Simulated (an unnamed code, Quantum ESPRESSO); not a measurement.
# TiSe2 (P-3m1): electron–phonon coupling with Quantum ESPRESSO, part 2 of 2

Each step names its level of theory.

So far. Step 2 (Tight relaxation): The largest force is now 5.9e-5 eV/Å and the largest stress component 3.9e-4 GPa. Step 3 (Ground state with pw.x): With these potentials, mesh and smearing the cell is at -0.021 GPa. The relaxed cell has a = 3.543, c = 6.748 Å (conventional setting).

### Step 4. Phonons and couplings with ph.x: Fermi–Dirac smearing of 0.1 eV

Level of this step: DFT PBE, scalar-relativistic, plane waves, GBRV ultrasoft pseudopotentials (Quantum ESPRESSO).

ph.x gives each mode's frequency and linewidth; λ of a mode follows from Gaussian double-delta sums over the k mesh, here at four widths.

File ph.in:

```
phonons and couplings
 &inputph
    prefix='x',
    outdir='./tmp',
    tr2_ph=1.0d-15,
    fildyn='x.dyn',
    fildvscf='dvscf',
    ldisp=.true.,
    nq1=3,
    nq2=3,
    nq3=1,
    electron_phonon='simple',
    el_ph_ngauss=0,
    el_ph_sigma=0.00734986,
    el_ph_nsigma=4,
    alpha_mix(1)=0.5,
    amass(1)=47.867,
    amass(2)=78.971,
 /
```

Run with:

```console
$ OMP_NUM_THREADS=1 mpirun -n 8 ph.x -nk 8 -in ph.in > ph.x.log
```

The program printed:

```text
[banner, memory and clock lines left out]
Program PHONON v.7.5

     ./tmp/x.save/

     IMPORTANT: XC functional enforced from input :
     Exchange-correlation= PBE
                           (   1   4   3   4   0   0   0)
     Any further DFT definition will be discarded
     Please, verify this is what you really want

     G-vector sticks info

     Check: negative core charge=   -0.000004

     negative rho (up, down):  5.694E-04 0.000E+00
     Reading collected, re-writing distributed wavefunctions in ./tmp/

     Dynamical matrices for ( 3, 3, 1)  uniform grid of q-points
     (   3 q-points):
       N         xq(1)         xq(2)         xq(3)
       1   0.000000000   0.000000000   0.000000000
       2   0.000000000   0.384900179   0.000000000
       3   0.333333333   0.577350269   0.000000000

     Number and degeneracy of irreps per q-point
       N         xq(1)         xq(2)         xq(3)   N irreps
       1   0.000000000   0.000000000   0.000000000       6
        1   2   1   1   2   2
       2   0.000000000   0.384900179   0.000000000       9
     No degeneracy
       3   0.333333333   0.577350269   0.000000000       6
        1   1   1   2   2   2

     Saving dvscf to file. Distribute only q points, not irreducible representations.

     Calculation of q =    0.0000000   0.0000000   0.0000000

     phonons and couplings

     bravais-lattice index     =            4
     lattice parameter (alat)  =       6.6956  a.u.
     unit-cell volume          =     495.1168 (a.u.)^3
     number of atoms/cell      =            3
     number of atomic types    =            2
     kinetic-energy cut-off    =      45.0000  Ry
     charge density cut-off    =     360.0000  Ry
     convergence threshold     =      1.0E-15
     beta                      =       0.5000
     number of iterations used =            4
     Exchange-correlation= PBE
                           (   1   4   3   4   0   0   0)

     celldm(1)=    6.69564  celldm(2)=    0.00000  celldm(3)=    1.90458
     celldm(4)=    0.00000  celldm(5)=    0.00000  celldm(6)=    0.00000

     crystal axes: (cart. coord. in units of alat)
               a(1) = (  1.0000  0.0000  0.0000 )
               a(2) = ( -0.5000  0.8660  0.0000 )
               a(3) = (  0.0000  0.0000  1.9046 )

     reciprocal axes: (cart. coord. in units 2 pi/alat)
               b(1) = (  1.0000  0.5774 -0.0000 )
               b(2) = (  0.0000  1.1547  0.0000 )
               b(3) = (  0.0000 -0.0000  0.5250 )

     Atoms inside the unit cell:

     Cartesian axes

     site n.  atom      mass           positions (alat units)
        1  Ti     47.8670   tau(    1) = (    0.00000    0.00000    0.00000  )
        2  Se     78.9710   tau(    2) = (   -0.00000    0.57735    0.43633  )
        3  Se     78.9710   tau(    3) = (    0.50000    0.28868    1.46826  )

     Computing dynamical matrix for
                    q = (   0.0000000   0.0000000   0.0000000 )

     13 Sym.Ops. (with q -> -q+G )

     G cutoff =  408.8155  (  57011 G-vectors)     FFT grid: ( 45, 45, 80)
     G cutoff =  204.4078  (  20233 G-vectors)  smooth grid: ( 30, 30, 60)

     number of k points=    43  Fermi-Dirac smearing, width (Ry)=  0.0073

     PseudoPot. # 1 for Ti read from file:
     ./pseudo/Ti.upf
     Pseudo is Ultrasoft + core correction, Zval = 12.0
     Using radial grid of  851 points,  6 beta functions with:
                l(1) =   0
                l(2) =   0
                l(3) =   1
                l(4) =   1
                l(5) =   2
                l(6) =   2
     Q(r) pseudized with  6 coefficients,  rinner =    1.000   1.000   1.000
                                                       1.000   1.000

     PseudoPot. # 2 for Se read from file:
     ./pseudo/Se.upf
     Pseudo is Ultrasoft + core correction, Zval =  6.0
     Using radial grid of  877 points,  6 beta functions with:
                l(1) =   0
                l(2) =   0
                l(3) =   1
                l(4) =   1
                l(5) =   2
                l(6) =   2
     Q(r) pseudized with  8 coefficients,  rinner =    1.300   1.300   1.300
                                                       1.300   1.300

     Mode symmetry, D_3d (-3m)  point group:

     Atomic displacements:
     There are    6 irreducible representations

     Representation     1      1 modes -  To be done

     Representation     2      2 modes -  To be done

     Representation     3      1 modes -  To be done

     Representation     4      1 modes -  To be done

     Representation     5      2 modes -  To be done

     Representation     6      2 modes -  To be done

     Alpha used in Ewald sum =   2.8000

     negative rho (up, down):  5.694E-04 0.000E+00

     Representation #   1 mode #   1

     Self-consistent Calculation

     Pert. #  1: Fermi energy shift (Ry) =    -7.3225E-01     0.0000E+00

      thresh= 1.000E-02 alpha_mix =  0.500 |ddv_scf|^2 =  3.789E-05

     Pert. #  1: Fermi energy shift (Ry) =     2.2351E+00     0.0000E+00

      thresh= 6.156E-04 alpha_mix =  0.500 |ddv_scf|^2 =  2.926E-04

     Pert. #  1: Fermi energy shift (Ry) =    -3.7697E-01     0.0000E+00

      thresh= 1.711E-03 alpha_mix =  0.500 |ddv_scf|^2 =  7.275E-06

     Pert. #  1: Fermi energy shift (Ry) =     1.3703E-02     0.0000E+00

      thresh= 2.697E-04 alpha_mix =  0.500 |ddv_scf|^2 =  8.589E-09

     Pert. #  1: Fermi energy shift (Ry) =     2.2699E-03     0.0000E+00

      thresh= 9.268E-06 alpha_mix =  0.500 |ddv_scf|^2 =  5.609E-10

     Pert. #  1: Fermi energy shift (Ry) =     2.1037E-03     0.0000E+00

      thresh= 2.368E-06 alpha_mix =  0.500 |ddv_scf|^2 =  5.466E-11

     Pert. #  1: Fermi energy shift (Ry) =    -3.7385E-04     0.0000E+00

      thresh= 7.394E-07 alpha_mix =  0.500 |ddv_scf|^2 =  1.211E-13

     Pert. #  1: Fermi energy shift (Ry) =    -3.5181E-04     0.0000E+00

      thresh= 3.480E-08 alpha_mix =  0.500 |ddv_scf|^2 =  1.139E-14

     Pert. #  1: Fermi energy shift (Ry) =    -3.2894E-04     0.0000E+00

      thresh= 1.067E-08 alpha_mix =  0.500 |ddv_scf|^2 =  6.280E-16

     End of self-consistent calculation

     Convergence has been achieved

     Representation #   2 modes #   2   3

     Self-consistent Calculation

     Pert. #  1: Fermi energy shift (Ry) =     4.5175E-21     0.0000E+00
     Pert. #  2: Fermi energy shift (Ry) =     9.0350E-21    -9.1835E-41

      thresh= 1.000E-02 alpha_mix =  0.500 |ddv_scf|^2 =  3.346E-08

     Pert. #  1: Fermi energy shift (Ry) =     4.3368E-19     0.0000E+00
     Pert. #  2: Fermi energy shift (Ry) =     7.2280E-20     0.0000E+00

      thresh= 1.829E-05 alpha_mix =  0.500 |ddv_scf|^2 =  4.848E-09

[...]
Dense  grid:    57011 G-vectors     FFT dimensions: (  45,  45,  80)

     Smooth grid:    20233 G-vectors     FFT dimensions: (  30,  30,  60)

     Check: negative core charge=   -0.000004

     The potential is recalculated from file :
     ./tmp/_ph0/x.q_3/x.save/charge-density

     negative rho (up, down):  5.694E-04 0.000E+00
     Starting wfcs are   18 atomic +    6 random wfcs

     Band Structure Calculation
     Davidson diagonalization with overlap

     ethr =  4.17E-11,  avg # of iterations = 26.0

     End of band structure calculation

     Number of k-points >= 100: set verbosity='high' to print the bands.

     the Fermi energy is     6.2847 ev

     Writing config to output data dir ./tmp/_ph0/x.q_3/x.save/ :
     XML data file

     phonons and couplings

     bravais-lattice index     =            4
     lattice parameter (alat)  =       6.6956  a.u.
     unit-cell volume          =     495.1168 (a.u.)^3
     number of atoms/cell      =            3
     number of atomic types    =            2
     kinetic-energy cut-off    =      45.0000  Ry
     charge density cut-off    =     360.0000  Ry
     convergence threshold     =      1.0E-15
     beta                      =       0.5000
     number of iterations used =            4
     Exchange-correlation= PBE
                           (   1   4   3   4   0   0   0)

     celldm(1)=    6.69564  celldm(2)=    0.00000  celldm(3)=    1.90458
     celldm(4)=    0.00000  celldm(5)=    0.00000  celldm(6)=    0.00000

     crystal axes: (cart. coord. in units of alat)
               a(1) = (  1.0000  0.0000  0.0000 )
               a(2) = ( -0.5000  0.8660  0.0000 )
               a(3) = (  0.0000  0.0000  1.9046 )

     reciprocal axes: (cart. coord. in units 2 pi/alat)
               b(1) = (  1.0000  0.5774 -0.0000 )
               b(2) = (  0.0000  1.1547  0.0000 )
               b(3) = (  0.0000 -0.0000  0.5250 )

     Atoms inside the unit cell:

     Cartesian axes

     site n.  atom      mass           positions (alat units)
        1  Ti     47.8670   tau(    1) = (    0.00000    0.00000    0.00000  )
        2  Se     78.9710   tau(    2) = (   -0.00000    0.57735    0.43633  )
        3  Se     78.9710   tau(    3) = (    0.50000    0.28868    1.46826  )

     Computing dynamical matrix for
                    q = (   0.3333333   0.5773503   0.0000000 )

      6 Sym.Ops. (no q -> -q+G )

     G cutoff =  408.8155  (  57011 G-vectors)     FFT grid: ( 45, 45, 80)
     G cutoff =  204.4078  (  20233 G-vectors)  smooth grid: ( 30, 30, 60)

     number of k points=   134  Fermi-Dirac smearing, width (Ry)=  0.0073

     PseudoPot. # 1 for Ti read from file:
     ./pseudo/Ti.upf
     Pseudo is Ultrasoft + core correction, Zval = 12.0
     Using radial grid of  851 points,  6 beta functions with:
[...]
l(5) =   2
                l(6) =   2
     Q(r) pseudized with  6 coefficients,  rinner =    1.000   1.000   1.000
                                                       1.000   1.000

     PseudoPot. # 2 for Se read from file:
     ./pseudo/Se.upf
     Pseudo is Ultrasoft + core correction, Zval =  6.0
     Using radial grid of  877 points,  6 beta functions with:
                l(1) =   0
                l(2) =   0
                l(3) =   1
                l(4) =   1
                l(5) =   2
                l(6) =   2
     Q(r) pseudized with  8 coefficients,  rinner =    1.300   1.300   1.300
                                                       1.300   1.300

     Mode symmetry, D_3 (32)    point group:

     Atomic displacements:
     There are    6 irreducible representations

     Representation     1      1 modes -  To be done

     Representation     2      1 modes -  To be done

     Representation     3      1 modes -  To be done

     Representation     4      2 modes -  To be done

     Representation     5      2 modes -  To be done

     Representation     6      2 modes -  To be done

     Alpha used in Ewald sum =   2.8000

     negative rho (up, down):  5.694E-04 0.000E+00

     Representation #   1 mode #   1

     Self-consistent Calculation

[...]
End of self-consistent calculation

     Convergence has been achieved

     Representation #   2 mode #   2

     Self-consistent Calculation

[...]
End of self-consistent calculation

     Convergence has been achieved

     Representation #   3 mode #   3

     Self-consistent Calculation

[...]
End of self-consistent calculation

     Convergence has been achieved

     Representation #   4 modes #   4   5

     Self-consistent Calculation

[...]
End of self-consistent calculation

     Convergence has been achieved

     Representation #   5 modes #   6   7

     Self-consistent Calculation

[...]
End of self-consistent calculation

     Convergence has been achieved

     Representation #   6 modes #   8   9

     Self-consistent Calculation

[...]
thresh= 2.318E-04 alpha_mix =  0.500 |ddv_scf|^2 =  1.726E-06

      thresh= 1.314E-04 alpha_mix =  0.500 |ddv_scf|^2 =  4.001E-08

      thresh= 2.000E-05 alpha_mix =  0.500 |ddv_scf|^2 =  1.064E-09

      thresh= 3.262E-06 alpha_mix =  0.500 |ddv_scf|^2 =  7.690E-11

      thresh= 8.769E-07 alpha_mix =  0.500 |ddv_scf|^2 =  3.270E-12

      thresh= 1.808E-07 alpha_mix =  0.500 |ddv_scf|^2 =  1.143E-13

      thresh= 3.380E-08 alpha_mix =  0.500 |ddv_scf|^2 =  5.077E-15

      thresh= 7.125E-09 alpha_mix =  0.500 |ddv_scf|^2 =  6.167E-16

     End of self-consistent calculation

     Convergence has been achieved

     Number of q in the star =    2
     List of q in the star:
          1   0.333333333   0.577350269   0.000000000
          2  -0.333333333  -0.577350269   0.000000000

     Diagonalizing the dynamical matrix

     q = (    0.333333333   0.577350269   0.000000000 )

 **************************************************************************
[...]
freq (    2) =       4.038394 [THz] =     134.706311 [cm-1]
     freq (    3) =       4.038394 [THz] =     134.706311 [cm-1]
     freq (    4) =       4.456752 [THz] =     148.661254 [cm-1]
     freq (    5) =       4.456752 [THz] =     148.661254 [cm-1]
     freq (    6) =       5.379817 [THz] =     179.451368 [cm-1]
     freq (    7) =       5.761739 [THz] =     192.190921 [cm-1]
     freq (    8) =       7.714018 [THz] =     257.311955 [cm-1]
     freq (    9) =       7.714018 [THz] =     257.311955 [cm-1]
 **************************************************************************

     Mode symmetry, D_3 (32)    point group:

     freq (   1-   1) =         85.1  [cm-1]   --> A_2
     freq (   2-   3) =        134.7  [cm-1]   --> E
     freq (   4-   5) =        148.7  [cm-1]   --> E
     freq (   6-   6) =        179.5  [cm-1]   --> A_1
     freq (   7-   7) =        192.2  [cm-1]   --> A_2
     freq (   8-   9) =        257.3  [cm-1]   --> E

     Gaussian Broadening:   0.007 Ry, ngauss=   0
     DOS =  4.740944 states/spin/Ry/Unit Cell at Ef=  6.315394 eV
     double delta at Ef = 27.841418
[...]
Gaussian Broadening:   0.015 Ry, ngauss=   0
     DOS =  4.930223 states/spin/Ry/Unit Cell at Ef=  6.293880 eV
     double delta at Ef = 44.366288
[...]
Gaussian Broadening:   0.022 Ry, ngauss=   0
     DOS =  5.137103 states/spin/Ry/Unit Cell at Ef=  6.277749 eV
     double delta at Ef = 41.947098
[...]
Gaussian Broadening:   0.029 Ry, ngauss=   0
     DOS =  5.659928 states/spin/Ry/Unit Cell at Ef=  6.251079 eV
     double delta at Ef = 42.771409
[...]
lambda(    2)=  0.0123   gamma=    1.08 GHz
     lambda(    3)=  0.0123   gamma=    1.08 GHz
     lambda(    4)=  0.0063   gamma=    0.68 GHz
     lambda(    5)=  0.0063   gamma=    0.68 GHz
     lambda(    6)=  0.0065   gamma=    1.01 GHz
     lambda(    7)=  0.0024   gamma=    0.43 GHz
     lambda(    8)=  0.0010   gamma=    0.31 GHz
     lambda(    9)=  0.0010   gamma=    0.31 GHz
```

Numbers from this step:

* highest frequency, solved or plainly interpolated: 286.3 cm⁻¹
* omega log against width: 12.13, 11.92, 12.12, 12.35 meV, at widths 0.1 to 0.4 eV

As ph.x prints them, no sum rule imposed; at the zone centre the sum is no linewidth. Double-delta sums:

| q1 | q2 | q3 | star | mode | omega (meV) | lambda_q, sigma 0.1 eV | lambda_q, sigma 0.2 eV | lambda_q, sigma 0.3 eV | lambda_q, sigma 0.4 eV | half width at sigma 0.2 (meV) |
| --- | --- | --- | --- | --- | --- | --- | --- | --- | --- | --- |
| 0 | 0 | 0 | 1 | 1 | -0.8562 | 0 | 0 | 0 | 0 | 0 |
| 0 | 0 | 0 | 1 | 2 | 0.9549 | 0 | 0 | 0 | 0 | 0 |
| 0 | 0 | 0 | 1 | 3 | 0.9549 | 0 | 0 | 0 | 0 | 0 |
| 0 | 0 | 0 | 1 | 4 | 16.54 | 0.1434 | 0.053 | 0.0299 | 0.021 | 0.0165 |
| 0 | 0 | 0 | 1 | 5 | 16.54 | 0.1434 | 0.053 | 0.0299 | 0.021 | 0.0165 |
| 0 | 0 | 0 | 1 | 6 | 18.17 | 0 | 1.00e-4 | 0.0157 | 0.094 | 4.14e-5 |
| 0 | 0 | 0 | 1 | 7 | 18.17 | 0 | 1.00e-4 | 0.0157 | 0.094 | 4.14e-5 |
| 0 | 0 | 0 | 1 | 8 | 23.38 | 0.0915 | 0.0713 | 0.0635 | 0.0456 | 0.04433 |
| 0 | 0 | 0 | 1 | 9 | 35.49 | 0 | 0 | 0.0014 | 0.0093 | 0 |
| 0 | 0.3333 | 0 | 6 | 1 | 8.173 | 0 | 9.00e-4 | 0.005 | 0.0128 | 8.27e-5 |
| 0 | 0.3333 | 0 | 6 | 2 | 10.42 | 0.0672 | 0.4837 | 0.476 | 0.4406 | 0.05972 |
| 0 | 0.3333 | 0 | 6 | 3 | 12.56 | 0.0786 | 0.5764 | 0.5523 | 0.4937 | 0.1035 |
| 0 | 0.3333 | 0 | 6 | 4 | 15.69 | 4.00e-4 | 0.0056 | 0.0145 | 0.0234 | 0.001572 |
| 0 | 0.3333 | 0 | 6 | 5 | 17.47 | 7.00e-4 | 0.0066 | 0.0164 | 0.0246 | 0.002275 |
| 0 | 0.3333 | 0 | 6 | 6 | 19.97 | 0 | 6.00e-4 | 0.0027 | 0.0084 | 2.48e-4 |
| 0 | 0.3333 | 0 | 6 | 7 | 22.19 | 6.00e-4 | 0.0059 | 0.0088 | 0.0097 | 0.003309 |
| 0 | 0.3333 | 0 | 6 | 8 | 26.98 | 4.00e-4 | 0.0054 | 0.0131 | 0.0218 | 0.004467 |
| 0 | 0.3333 | 0 | 6 | 9 | 35.45 | 0.0019 | 0.0147 | 0.0202 | 0.024 | 0.02101 |
| 0.3333 | 0.3333 | 0 | 2 | 1 | 10.56 | 0 | 0 | 0.0015 | 0.0129 | 0 |
| 0.3333 | 0.3333 | 0 | 2 | 2 | 16.7 | 0.0106 | 0.0171 | 0.0153 | 0.0123 | 0.005418 |
| 0.3333 | 0.3333 | 0 | 2 | 3 | 16.7 | 0.0106 | 0.0171 | 0.0153 | 0.0123 | 0.005418 |
| 0.3333 | 0.3333 | 0 | 2 | 4 | 18.43 | 0.0025 | 0.0029 | 0.0031 | 0.0063 | 0.001117 |
| 0.3333 | 0.3333 | 0 | 2 | 5 | 18.43 | 0.0025 | 0.0029 | 0.0031 | 0.0063 | 0.001117 |
| 0.3333 | 0.3333 | 0 | 2 | 6 | 22.25 | 0.0068 | 0.0095 | 0.008 | 0.0065 | 0.005335 |
| 0.3333 | 0.3333 | 0 | 2 | 7 | 23.83 | 0 | 0 | 3.00e-4 | 0.0024 | 0 |
| 0.3333 | 0.3333 | 0 | 2 | 8 | 31.9 | 1.00e-4 | 1.00e-4 | 3.00e-4 | 0.001 | 1.24e-4 |
| 0.3333 | 0.3333 | 0 | 2 | 9 | 31.9 | 1.00e-4 | 1.00e-4 | 3.00e-4 | 0.001 | 1.24e-4 |

Mean over the q mesh without its centre; few wavevectors enter, so none of the widths can be taken as converged. Table of coupling constant λ, lambda by Gaussian width:

| Gaussian width (eV) | coupling constant λ, lambda |
| --- | --- |
| 0.100 | 0.121 |
| 0.200 | 0.837 |
| 0.300 | 0.844 |
| 0.400 | 0.809 |

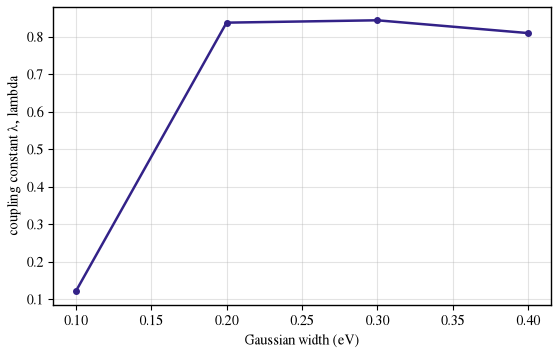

Coupling constant λ, lambda against Gaussian width.

λ runs from 0.121 at 0.1 eV to 0.809 at 0.4 eV.

### Step 5. Outcome

- phonon run of the rows without a label of their own: PBE, q 3×3×1, k 9×9×4
- coupling λ by Gaussian sums at 0.2 eV, Quantum ESPRESSO, GBRV, cutoff 612 eV, q 3×3×1, k 9×9×4: 0.837

**Reading.** Under gradient-corrected functionals ph.x can misplace modes where the density is low; no frozen-phonon run checks these frequencies. In the last run that gave them, λ from the Gaussian sums still varies by a factor of 7.0 between widths of 0.1 and 0.4 eV; these sums hold few wavevectors and leave out the zone centre. The phonon runs are not spin-polarised.

[Logs are printed without paths, hosts, clocks, repeated set-up lines and the standing remarks that a program may print on its own settings, such as how far it seeks lower states.]

[Hosts, paths, dates, database ids (printed as entryN), source tags and the programs' standing remarks are cut or masked in the printed files.]
